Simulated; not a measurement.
# Relaxation around N on the O site in SnO₂

N on the O site in SnO₂, a crystal with space group P4₂/mnm: charge state −1, in a supercell of 72 atoms. The atoms were relaxed with r²SCAN.

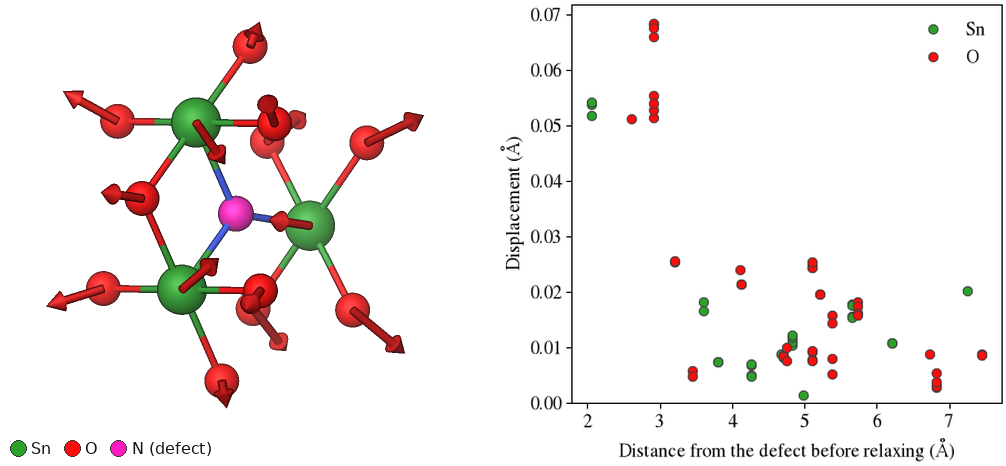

Left: the surroundings of the defect before relaxing, with arrows 22 times as long as the displacements. Right: how far each other atom moves.

The nearest neighbours of the N atom are three Sn. Their distance from it shrinks from 2.06 to 2.01 Å on average. The largest displacement of another atom is 0.07 Å; beyond 4.8 Å, half the shortest distance between a defect and its periodic image, no atom moves by more than 0.03 Å.

Run time: 2.5 min on 4 threads of Arm Neoverse V1, shared host (relaxation of atoms, r2SCAN, Sn24NO47, 72 atoms, charge -1, k-mesh 1×1×1, cutoff 500 eV).
